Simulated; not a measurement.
# C5F3O5PW: a spread of methods and bases

Aim: run C5F3O5PW under a spread of inputs, and see what each costs and gives.

The runs use an electronic-structure code, Gaussian basis; the settings change from run to run.

## (1) The relaxed structure

An earlier PBE0-D4 in a triple-zeta def2 set relaxation fixed the geometry. W takes a core potential in def2 sets; no spin-orbit term is included.

15 atoms, charge 0, spin multiplicity 1.

Atoms are counted from 1 here; the program's logs count them from 0.

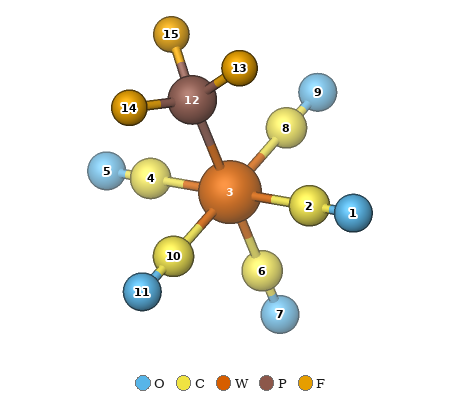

The structure; oxygen blue, carbon yellow, tungsten orange, phosphorus brown, fluorine amber; atoms are numbered from 1 in the order of the file.

## (2) BLYP/def2-SVPD

Options: D4 dispersion.

in.yaml

```yaml
crystal:
  periodic: [false, false, false]
  atoms:
    - {symbol: O, position_ang: [2.789045, -1.160541, 1.151335]}
    - {symbol: C, position_ang: [1.888134, -0.621712, 0.713093]}
    - {symbol: W, position_ang: [0.256140, 0.349448, -0.079631]}
    - {symbol: C, position_ang: [-1.374949, 1.318790, -0.871275]}
    - {symbol: O, position_ang: [-2.277798, 1.855425, -1.309691]}
    - {symbol: C, position_ang: [1.414533, 1.998744, -0.436643]}
    - {symbol: O, position_ang: [2.057288, 2.916331, -0.634700]}
    - {symbol: C, position_ang: [-0.214837, 1.079065, 1.784003]}
    - {symbol: O, position_ang: [-0.475178, 1.482610, 2.815801]}
    - {symbol: C, position_ang: [0.727422, -0.382073, -1.944361]}
    - {symbol: O, position_ang: [0.987371, -0.788539, -2.974567]}
    - {symbol: P, position_ang: [-1.111092, -1.556708, 0.343209]}
    - {symbol: F, position_ang: [-0.592084, -2.686420, 1.282608]}
    - {symbol: F, position_ang: [-1.567793, -2.455734, -0.844765]}
    - {symbol: F, position_ang: [-2.506182, -1.348659, 1.005585]}
basis:
  gaussian: {orbitals: def2-SVPD}
hamiltonian: {xc: {name: BLYP}, dispersion: d4}
```

Run with:

```console
> dft run in.yaml --threads 4 --pin off --events-out ev --progress --plain --max-ram 46080MiB --backend cuda --devices 0, --max-vram 37GiB
```

Log:

```text
Functional definition: BLYP
  name "BLYP"
  cite "Becke, Phys. Rev. A 38, 3098 (1988) doi:10.1103/PhysRevA.38.3098"
  cite "Lee, Yang & Parr, Phys. Rev. B 37, 785 (1988) doi:10.1103/PhysRevB.37.785"
  parameter beta = 0.0042
  parameter a = 0.04918
  parameter b = 0.132
  parameter c = 0.2533
  parameter d = 0.349
  exchange = b88_x(beta = beta)
  correlation = lyp_c(a = a, b = b, c = c, d = d)
2874 factors; their error is unknown
mean field evaluation 1: about -34651.0847 eV, gradient 1.0e2 eV
mean field evaluation 2: about -34559.4667 eV, gradient 2.4e2 eV
mean field evaluation 4: about -34665.7602 eV, gradient 3.7e1 eV
mean field evaluation 8: about -34668.7732 eV, gradient 8.3e-1 eV
mean field evaluation 16: about -34668.6219 eV, gradient 3.9e-2 eV
mean field -34668.62192558 eV, -1274.0483565292 hartree, gradient 6.4e-5 eV, S^2 0.000000; 0 other end points of the search recorded, 0 dependent functions left out
reference -34668.62250941 eV, -1274.0483779846 hartree; 63, 63 occupied and 280, 280 virtual orbitals, 2874 factors
Total energy: -34670.04413477 eV, -1274.1006217529 hartree
```

It took 2.5 s on 1 × H100 (card shared with other runs) with 4 threads of AMD EPYC 7R13, shared host.

## (3) RPBE/def2-SVP

in.yaml, as its differences from that of step 2:

```diff
@@ -19,3 +19,3 @@
 basis:
-  gaussian: {orbitals: def2-SVPD}
-hamiltonian: {xc: {name: BLYP}, dispersion: d4}
+  gaussian: {orbitals: def2-SVP}
+hamiltonian: {xc: {name: RPBE}}
```

Run with:

```console
> dft run in.yaml --threads 4 --pin off --events-out ev --progress --plain --max-ram 46080MiB --backend cpu
```

Log:

```text
Functional definition: RPBE
  name "RPBE"
  cite "Hammer, Hansen & Nørskov, Phys. Rev. B 59, 7413 (1999) doi:10.1103/PhysRevB.59.7413"
  cite "Perdew, Burke & Ernzerhof, Phys. Rev. Lett. 77, 3865 (1996) doi:10.1103/PhysRevLett.77.3865"
  parameter kappa = 0.804
  parameter beta = 0.06672455060314922
  exchange = rpbe_x(kappa = kappa, mu = beta*pi^2/3)
  correlation = pbe_c(beta = beta)
2463 factors; their error is unknown
mean field evaluation 1: about -34658.7558 eV, gradient 7.8e1 eV
mean field evaluation 2: about -34620.2323 eV, gradient 1.5e2 eV
mean field evaluation 4: about -34669.3832 eV, gradient 2.2e1 eV
mean field evaluation 8: about -34670.5272 eV, gradient 4.0e-1 eV
mean field evaluation 16: about -34670.4238 eV, gradient 7.0e-3 eV
mean field -34670.42383718 eV, -1274.1145755589 hartree, gradient 4.6e-5 eV, S^2 0.000000; 0 other end points of the search recorded, 0 dependent functions left out
reference -34670.42390433 eV, -1274.1145780268 hartree; 63, 63 occupied and 169, 169 virtual orbitals, 2463 factors
Total energy: -34670.42390433 eV, -1274.1145780268 hartree
```

Run time: 4.6 s. Hardware: 4 threads of AMD EPYC 7R13, shared host.

## (4) PBE-QIDH/def2-TZVP

Options: atoms shaken by 0.03 Å, relativity set to scalar.

in.yaml

```yaml
crystal:
  periodic: [false, false, false]
  atoms:
    - {symbol: O, position_ang: [2.777523, -1.145938, 1.148630]}
    - {symbol: C, position_ang: [1.902444, -0.644293, 0.742563]}
    - {symbol: W, position_ang: [0.234846, 0.326145, -0.080935]}
    - {symbol: C, position_ang: [-1.411626, 1.325989, -0.851971]}
    - {symbol: O, position_ang: [-2.254485, 1.826354, -1.275960]}
    - {symbol: C, position_ang: [1.402860, 1.986837, -0.401851]}
    - {symbol: O, position_ang: [2.069134, 2.920164, -0.623049]}
    - {symbol: C, position_ang: [-0.195760, 1.073300, 1.772383]}
    - {symbol: O, position_ang: [-0.432831, 1.485999, 2.860752]}
    - {symbol: C, position_ang: [0.755569, -0.313826, -1.937619]}
    - {symbol: O, position_ang: [0.968458, -0.766650, -2.977567]}
    - {symbol: P, position_ang: [-1.130829, -1.550382, 0.389171]}
    - {symbol: F, position_ang: [-0.598520, -2.710625, 1.259770]}
    - {symbol: F, position_ang: [-1.561404, -2.507339, -0.883004]}
    - {symbol: F, position_ang: [-2.498831, -1.327026, 1.043578]}
basis:
  gaussian: {orbitals: def2-TZVP}
hamiltonian: {xc: {name: PBE-QIDH}, pseudopotentials: {relativity: scalar}}
output: {forces: true}
```

Run with:

```console
> dft run in.yaml --threads 4 --pin off --events-out ev --progress --plain --max-ram 46080MiB --backend cuda --devices 0, --max-vram 37GiB
```

Log:

```text
Functional definition: PBE-QIDH
  name "PBE-QIDH"
  cite "Brémond, Sancho-García, Pérez-Jiménez & Adamo, J. Chem. Phys. 141, 031101 (2014) doi:10.1063/1.4890314"
  cite "Perdew, Burke & Ernzerhof, Phys. Rev. Lett. 77, 3865 (1996) doi:10.1103/PhysRevLett.77.3865"
  parameter a = 3^(-1/3)
  parameter c = 1/3
  exchange = (1 - a)*pbe_x + a*exact_x
  correlation = (1 - c)*pbe_c + c*(mp2_os + mp2_ss)
3232 factors; integrals over basis functions are off by at most 8.8e-4 eV
mean field evaluation 1: about -34656.4801 eV, gradient 7.5e1 eV
mean field evaluation 2: about -34657.2363 eV, gradient 7.6e1 eV
mean field evaluation 4: about -34665.7864 eV, gradient 1.8e1 eV
mean field evaluation 8: about -34666.5130 eV, gradient 1.6e0 eV
mean field evaluation 16: about -34666.5184 eV, gradient 1.4e-3 eV
mean field -34666.51838371 eV, -1273.9710527912 hartree, gradient 6.8e-6 eV, S^2 0.000000; 0 other end points of the search recorded, 0 dependent functions left out
18 core orbitals not correlated: weight in the atoms' cores, before any rotation towards them, 1.000 or more for the frozen orbitals, at most 0.000 for the correlated occupied ones
reference -34666.51839662 eV, -1273.9710532657 hartree; 45, 45 occupied and 417, 417 virtual orbitals, 3232 factors
second order -100.17423097 eV of doubles, -0.00000000 eV of singles
the calculation of the forces begins
Total energy: -34699.90980694 eV, -1275.1981649616 hartree
Relativity: scalar
Atom 0 at     2.777523    -1.145938     1.148630 Å, force     5.181866    -2.943007     2.508581 eV/Å
Atom 1 at     1.902444    -0.644293     0.742563 Å, force    -5.618516     3.100435    -2.861961 eV/Å
Atom 2 at     0.234846     0.326145    -0.080935 Å, force     0.747292     1.181859     1.170069 eV/Å
Atom 3 at    -1.411626     1.325989    -0.851971 Å, force     8.017899    -4.932538     3.754018 eV/Å
Atom 4 at    -2.254485     1.826354    -1.275960 Å, force    -7.855963     4.738911    -3.835206 eV/Å
Atom 5 at     1.402860     1.986837    -0.401851 Å, force     1.533887     2.072926    -0.800996 eV/Å
Atom 6 at     2.069134     2.920164    -0.623049 Å, force    -1.778345    -2.443592     0.719085 eV/Å
Atom 7 at    -0.195760     1.073300     1.772383 Å, force    -1.057270     1.164846     4.044289 eV/Å
Atom 8 at    -0.432831     1.485999     2.860752 Å, force     0.959487    -1.445242    -4.193881 eV/Å
Atom 9 at     0.755569    -0.313826    -1.937619 Å, force    -0.191661    -1.427661    -1.686940 eV/Å
Atom 10 at     0.968458    -0.766650    -2.977567 Å, force    -0.044456     0.938280     1.432761 eV/Å
Atom 11 at    -1.130829    -1.550382     0.389171 Å, force     0.271514    -1.461949    -2.698851 eV/Å
Atom 12 at    -0.598520    -2.710625     1.259770 Å, force    -0.190482     0.121487     0.216024 eV/Å
Atom 13 at    -1.561404    -2.507339    -0.883004 Å, force     0.335991     1.611935     2.170381 eV/Å
Atom 14 at    -2.498831    -1.327026     1.043578 Å, force    -0.311243    -0.276690     0.062627 eV/Å
Dipole moment:     0.008955     0.066849     0.045692 e Å
```

It took 10 s on 1 × H100 (card shared with other runs) with 4 threads of AMD EPYC 7R13, shared host; peak host memory 4 GiB.

Largest force 10.135 eV/Å, dipole 0.39 D.

## (5) B3LYP5/def2-mTZVPP

in.yaml

```yaml
crystal:
  periodic: [false, false, false]
  atoms:
    - {symbol: O, position_ang: [2.789045, -1.160541, 1.151335]}
    - {symbol: C, position_ang: [1.888134, -0.621712, 0.713093]}
    - {symbol: W, position_ang: [0.256140, 0.349448, -0.079631]}
    - {symbol: C, position_ang: [-1.374949, 1.318790, -0.871275]}
    - {symbol: O, position_ang: [-2.277798, 1.855425, -1.309691]}
    - {symbol: C, position_ang: [1.414533, 1.998744, -0.436643]}
    - {symbol: O, position_ang: [2.057288, 2.916331, -0.634700]}
    - {symbol: C, position_ang: [-0.214837, 1.079065, 1.784003]}
    - {symbol: O, position_ang: [-0.475178, 1.482610, 2.815801]}
    - {symbol: C, position_ang: [0.727422, -0.382073, -1.944361]}
    - {symbol: O, position_ang: [0.987371, -0.788539, -2.974567]}
    - {symbol: P, position_ang: [-1.111092, -1.556708, 0.343209]}
    - {symbol: F, position_ang: [-0.592084, -2.686420, 1.282608]}
    - {symbol: F, position_ang: [-1.567793, -2.455734, -0.844765]}
    - {symbol: F, position_ang: [-2.506182, -1.348659, 1.005585]}
basis:
  gaussian: {orbitals: def2-mTZVPP}
hamiltonian: {xc: {name: B3LYP5}}
```

Same command.

Log:

```text
Functional definition: B3LYP5
  name "B3LYP5"
  cite "Stephens, Devlin, Chabalowski & Frisch, J. Phys. Chem. 98, 11623 (1994) doi:10.1021/j100096a001"
  cite "Becke, Phys. Rev. A 38, 3098 (1988) doi:10.1103/PhysRevA.38.3098"
  cite "Lee, Yang & Parr, Phys. Rev. B 37, 785 (1988) doi:10.1103/PhysRevB.37.785"
  cite "Vosko, Wilk & Nusair, Can. J. Phys. 58, 1200 (1980) doi:10.1139/p80-159"
  parameter a0 = 0.2
  parameter ax = 0.72
  parameter ac = 0.81
  exchange = (1 - a0 - ax)*slater_x + ax*b88_x + a0*exact_x
  correlation = (1 - ac)*vwn5_c + ac*lyp_c
2761 factors; their error is unknown
mean field evaluation 1: about -34675.4235 eV, gradient 9.2e1 eV
mean field evaluation 2: about -34642.0929 eV, gradient 1.7e2 eV
mean field evaluation 4: about -34687.4278 eV, gradient 2.1e1 eV
mean field evaluation 8: about -34688.3320 eV, gradient 3.5e-1 eV
mean field evaluation 16: about -34688.4325 eV, gradient 1.3e-3 eV
mean field -34688.43248281 eV, -1274.7763810794 hartree, gradient 7.2e-5 eV, S^2 0.000000; 0 other end points of the search recorded, 0 dependent functions left out
reference -34688.43281410 eV, -1274.7763932540 hartree; 63, 63 occupied and 287, 287 virtual orbitals, 2761 factors
Total energy: -34688.43281410 eV, -1274.7763932540 hartree
```

Wall time 2.6 s (1 × H100 (card shared with other runs) with 4 threads of AMD EPYC 7R13, shared host).

## (6) PBE0/def2-TZVPD

This run has D3(BJ) with three-body dispersion.

in.yaml, as its differences from that of step 5:

```diff
@@ -19,3 +19,4 @@
 basis:
-  gaussian: {orbitals: def2-mTZVPP}
-hamiltonian: {xc: {name: B3LYP5}}
+  gaussian: {orbitals: def2-TZVPD}
+hamiltonian: {xc: {name: PBE0}, dispersion: d3bjatm}
+output: {forces: true}
```

Launched as before.

Log:

```text
Functional definition: PBE0
  name "PBE0"
  cite "Adamo & Barone, J. Chem. Phys. 110, 6158 (1999) doi:10.1063/1.478522"
  cite "Perdew, Burke & Ernzerhof, Phys. Rev. Lett. 77, 3865 (1996) doi:10.1103/PhysRevLett.77.3865"
  parent pbe
  parameter a = 0.25
  parameter kappa = 0.804
  parameter beta = 0.06672455060314922
  exchange = (1 - a)*pbe_x(kappa = kappa, mu = beta*pi^2/3) + a*exact_x
  correlation = pbe_c(beta = beta)
3089 factors; their error is unknown
mean field evaluation 1: about -34663.2453 eV, gradient 8.5e1 eV
mean field evaluation 2: about -34640.3756 eV, gradient 1.4e2 eV
mean field evaluation 4: about -34673.4538 eV, gradient 1.8e1 eV
mean field evaluation 8: about -34674.1264 eV, gradient 4.2e-1 eV
mean field evaluation 16: about -34674.2511 eV, gradient 1.4e-3 eV
mean field -34674.25111360 eV, -1274.2552253732 hartree, gradient 1.6e-5 eV, S^2 0.000000; 0 other end points of the search recorded, 0 dependent functions left out
the calculation of the forces begins
reference -34674.25118646 eV, -1274.2552280510 hartree; 63, 63 occupied and 528, 528 virtual orbitals, 3089 factors
Total energy: -34674.85877432 eV, -1274.2775564926 hartree
Atom 0 at     2.789045    -1.160541     1.151335 Å, force     0.009665    -0.004176     0.004408 eV/Å
Atom 1 at     1.888134    -0.621712     0.713093 Å, force    -0.004938     0.000321    -0.003094 eV/Å
Atom 2 at     0.256140     0.349448    -0.079631 Å, force     0.001293     0.011545     0.000063 eV/Å
Atom 3 at    -1.374949     1.318790    -0.871275 Å, force     0.007807    -0.006678     0.003431 eV/Å
Atom 4 at    -2.277798     1.855425    -1.309691 Å, force    -0.011406     0.008205    -0.005725 eV/Å
Atom 5 at     1.414533     1.998744    -0.436643 Å, force    -0.002388    -0.005698     0.000670 eV/Å
Atom 6 at     2.057288     2.916331    -0.634700 Å, force     0.005484     0.009776    -0.001557 eV/Å
Atom 7 at    -0.214837     1.079065     1.784003 Å, force     0.002445    -0.005627    -0.008466 eV/Å
Atom 8 at    -0.475178     1.482610     2.815801 Å, force    -0.003189     0.006569     0.012981 eV/Å
Atom 9 at     0.727422    -0.382073    -1.944361 Å, force    -0.000932    -0.000465     0.006287 eV/Å
Atom 10 at     0.987371    -0.788539    -2.974567 Å, force     0.002918    -0.002803    -0.011081 eV/Å
Atom 11 at    -1.111092    -1.556708     0.343209 Å, force     0.021630     0.023990    -0.006925 eV/Å
Atom 12 at    -0.592084    -2.686420     1.282608 Å, force     0.000933    -0.017620     0.011559 eV/Å
Atom 13 at    -1.567793    -2.455734    -0.844765 Å, force    -0.009499    -0.015098    -0.011332 eV/Å
Atom 14 at    -2.506182    -1.348659     1.005585 Å, force    -0.019822    -0.002240     0.008781 eV/Å
Dipole moment:     0.009019    -0.010087    -0.003826 e Å
```

Run time: 6.5 s. Hardware: 1 × H100 (card shared with other runs) with 4 threads of AMD EPYC 7R13, shared host.

Largest force 0.033 eV/Å, dipole 0.07 D.

## (7) SPW92/def2-TZVPD

This run has relativity set to scalar.

in.yaml, as its differences from that of step 6:

```diff
@@ -20,3 +20,2 @@
   gaussian: {orbitals: def2-TZVPD}
-hamiltonian: {xc: {name: PBE0}, dispersion: d3bjatm}
-output: {forces: true}
+hamiltonian: {xc: {name: SPW92}, pseudopotentials: {relativity: scalar}}
```

Launched as before.

Log:

```text
Functional definition: SPW92
  name "SPW92"
  cite "Dirac, Proc. Camb. Phil. Soc. 26, 376 (1930) doi:10.1017/S0305004100016108"
  cite "Slater, Phys. Rev. 81, 385 (1951) doi:10.1103/PhysRev.81.385"
  cite "Perdew & Wang, Phys. Rev. B 45, 13244 (1992) doi:10.1103/PhysRevB.45.13244"
  exchange = slater_x
  correlation = pw_c
3002 factors; their error is unknown
mean field evaluation 1: about -34517.2791 eV, gradient 9.3e1 eV
mean field evaluation 2: about -34469.9675 eV, gradient 1.8e2 eV
mean field evaluation 4: about -34529.2486 eV, gradient 3.3e1 eV
mean field evaluation 8: about -34531.4909 eV, gradient 7.1e-1 eV
mean field evaluation 16: about -34531.4709 eV, gradient 8.8e-3 eV
mean field -34531.47087239 eV, -1269.0081482887 hartree, gradient 6.0e-5 eV, S^2 0.000000; 0 other end points of the search recorded, 0 dependent functions left out
reference -34531.47097287 eV, -1269.0081519814 hartree; 63, 63 occupied and 528, 528 virtual orbitals, 3002 factors
Total energy: -34531.47097287 eV, -1269.0081519814 hartree
Relativity: scalar
```

It took 4 s on 1 × H100 (card shared with other runs) with 4 threads of AMD EPYC 7R13, shared host.

## (8) HSE06/def2-TZVPP

Options: a grid of angular degree 23.

in.yaml, as its differences from that of step 7:

```diff
@@ -19,3 +19,4 @@
 basis:
-  gaussian: {orbitals: def2-TZVPD}
-hamiltonian: {xc: {name: SPW92}, pseudopotentials: {relativity: scalar}}
+  gaussian: {orbitals: def2-TZVPP, final_grid: {core_spheres: 8, valence_spheres: 7, degree: 23}}
+hamiltonian: {xc: {name: HSE06}}
+output: {forces: true}
```

Launched as before.

Log:

```text
Functional definition: HSE06
  name "HSE06"
  cite "Heyd, Scuseria & Ernzerhof, J. Chem. Phys. 118, 8207 (2003) doi:10.1063/1.1564060"
  cite "Krukau, Vydrov, Izmaylov & Scuseria, J. Chem. Phys. 125, 224106 (2006) doi:10.1063/1.2404663"
  cite "Heyd & Scuseria, J. Chem. Phys. 120, 7274 (2004) doi:10.1063/1.1668634"
  cite "Ernzerhof & Perdew, J. Chem. Phys. 109, 3313 (1998) doi:10.1063/1.476928"
  cite "Perdew, Burke & Ernzerhof, Phys. Rev. Lett. 77, 3865 (1996) doi:10.1103/PhysRevLett.77.3865"
  parent pbe
  parameter a = 0.25
  parameter omega = 0.11/bohr
  # The whole range is PBE's own exchange, as in plane waves. The composition of these papers is wPBEh.
  exchange = pbe_x - a*pbe_x_sr(omega) + a*exact_x_sr(omega)
  correlation = pbe_c
2823 factors; their error is unknown
158 factors; integrals over basis functions are off by at most 2.3e-7 eV
mean field evaluation 1: about -34662.3264 eV, gradient 8.3e1 eV
mean field evaluation 2: about -34639.3801 eV, gradient 1.4e2 eV
mean field evaluation 4: about -34672.0676 eV, gradient 2.0e1 eV
mean field evaluation 8: about -34672.9346 eV, gradient 1.8e-1 eV
mean field evaluation 16: about -34673.0335 eV, gradient 3.2e-3 eV
mean field -34673.03351278 eV, -1274.2104793686 hartree, gradient 1.0e-5 eV, S^2 0.000000; 0 other end points of the search recorded, 0 dependent functions left out
the calculation of the forces begins
reference -34673.03354810 eV, -1274.2104806664 hartree; 63, 63 occupied and 438, 438 virtual orbitals, 2823 factors
Total energy: -34673.03354810 eV, -1274.2104806664 hartree
Atom 0 at     2.789045    -1.160541     1.151335 Å, force     0.061022    -0.032815     0.028086 eV/Å
Atom 1 at     1.888134    -0.621712     0.713093 Å, force    -0.030805     0.021230    -0.016561 eV/Å
Atom 2 at     0.256140     0.349448    -0.079631 Å, force     0.023662     0.036031    -0.007590 eV/Å
Atom 3 at    -1.374949     1.318790    -0.871275 Å, force     0.036360    -0.019316     0.015930 eV/Å
Atom 4 at    -2.277798     1.855425    -1.309691 Å, force    -0.058948     0.039434    -0.030198 eV/Å
Atom 5 at     1.414533     1.998744    -0.436643 Å, force    -0.029387    -0.042870     0.009107 eV/Å
Atom 6 at     2.057288     2.916331    -0.634700 Å, force     0.038438     0.055752    -0.011637 eV/Å
Atom 7 at    -0.214837     1.079065     1.784003 Å, force     0.011512    -0.013458    -0.039943 eV/Å
Atom 8 at    -0.475178     1.482610     2.815801 Å, force    -0.015447     0.030112     0.069036 eV/Å
Atom 9 at     0.727422    -0.382073    -1.944361 Å, force    -0.007223     0.016412     0.037408 eV/Å
Atom 10 at     0.987371    -0.788539    -2.974567 Å, force     0.018593    -0.023814    -0.068746 eV/Å
Atom 11 at    -1.111092    -1.556708     0.343209 Å, force    -0.015042    -0.027553     0.008221 eV/Å
Atom 12 at    -0.592084    -2.686420     1.282608 Å, force    -0.003130    -0.015360     0.007402 eV/Å
Atom 13 at    -1.567793    -2.455734    -0.844765 Å, force    -0.010863    -0.015963    -0.006955 eV/Å
Atom 14 at    -2.506182    -1.348659     1.005585 Å, force    -0.018740    -0.007822     0.006441 eV/Å
Dipole moment:     0.006541    -0.013614    -0.003063 e Å
```

Run time: 6.5 s. Hardware: 1 × H100 (card shared with other runs) with 4 threads of AMD EPYC 7R13, shared host.

Largest force 0.077 eV/Å, dipole 0.07 D.

[end of part 1 of 2]
